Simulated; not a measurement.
# ScAg₂ seen along its three axes

ScAg₂, tetragonal, space group I4/mmm (No. 139); a = 3.462 Å and c = 8.681 Å. This is the relaxed structure, by LDA.

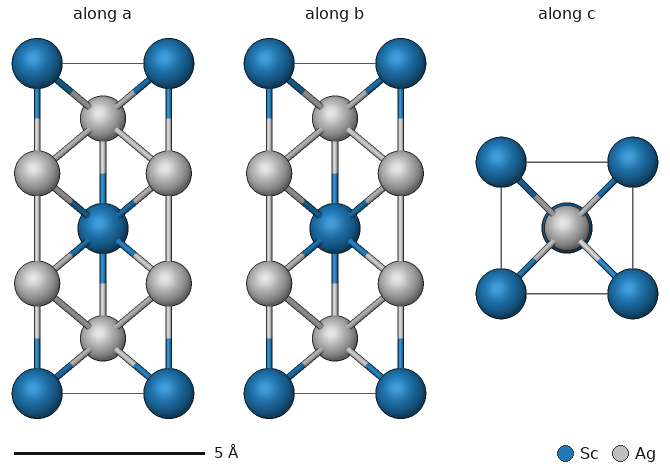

Down c the outline of the cell is a square, 3.46 Å on a side. The other two views show the cell's height c = 8.68 Å.

Atoms that lie behind one another merge in such a view: the 19 balls drawn show at 11 places down a, 11 places down b and 5 places down c.

The run says nothing on whether this crystal structure is the stable one.

Measured cost: 2.2 min on 1 thread of AMD EPYC 7R43 (Zen 3), shared host (cell relaxation, LDA, ScAg2, 3 atoms, k-mesh 15×15×15, cutoff 420 eV).
